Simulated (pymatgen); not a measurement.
# CeAlAu with part of its Ce replaced by Sm

CeAlAu, orthorhombic, space group Pnma (No. 62); a = 7.574 Å, b = 4.594 Å and c = 7.725 Å (computed by DFT). Kinematic patterns for neutrons of 1.909 Å, with 50 % of the Ce atoms replaced at random by Sm. Each pattern is scaled to its strongest line.

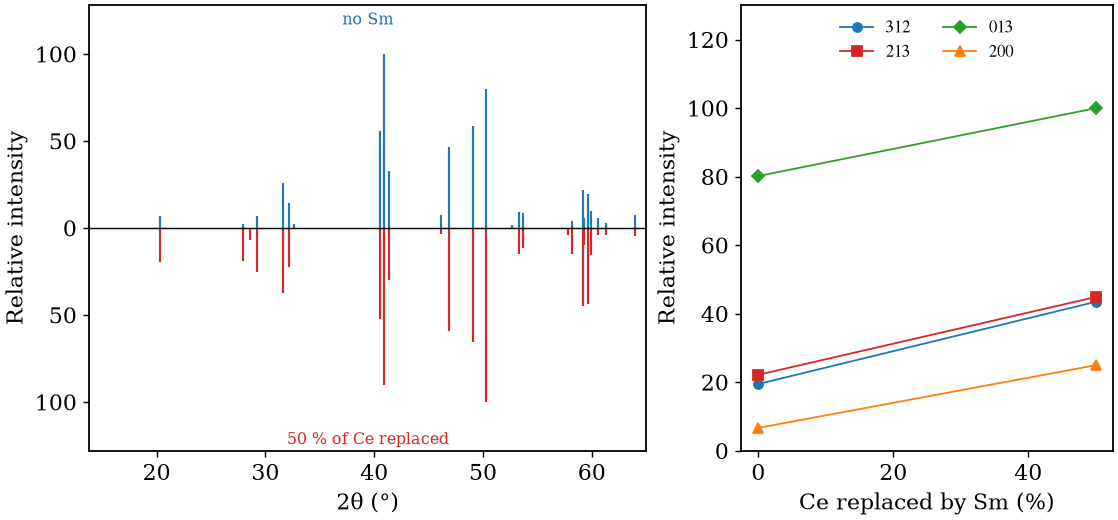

(312) at 59.63° changes most, from 20 % of the strongest line to 44 %. The cell was kept fixed, so the lines stay where they are; in a real solid solution the lattice constants would change too and shift them. The run says nothing on whether this crystal structure is the stable one.

Wall times of the underlying runs (pymatgen, neutron powder pattern, CeAlAu): 2 runs, 1.2 s each, on 1 thread of Arm Neoverse V2, shared host.
